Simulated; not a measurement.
# Bands of LiBr along high-symmetry lines

LiBr in the cubic space group Fm3̄m, a = 5.511 Å. The bands below were calculated with the PBE functional (a plane-wave cutoff of 420 eV and 8 × 8 × 8 k-points). Dots are the computed points. Zero is the top of the valence band.

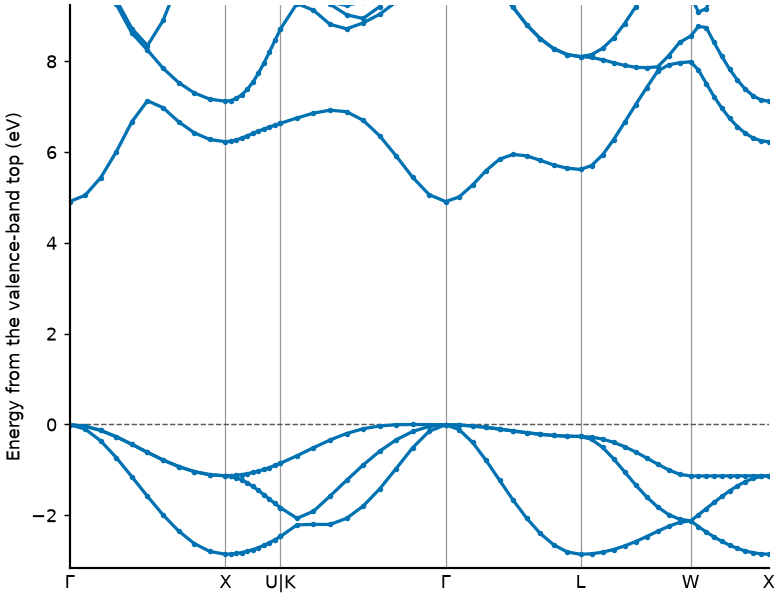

**Where on the path is the highest filled state?** Between Γ and K (about 20 % of the way from Γ).

**Where is the bottom of the conduction band?** At Γ.

**Is the gap on this path direct, and how large is it?** It is indirect, but only by 5 meV: 4.91 eV.

PBE as a rule gives too small a gap, so the measured one is probably larger. The run leaves out spin–orbit coupling, which splits some of these bands by up to a few tenths of an eV.

Cost of the run (SCF and bands, PBE, LiBr, 2 atoms, k-mesh 8×8×8, cutoff 420 eV): 1.5 s of wall time on 1 × NVIDIA GB200 (shared by up to 2 runs) with 24 threads of Arm Neoverse V2, shared host.
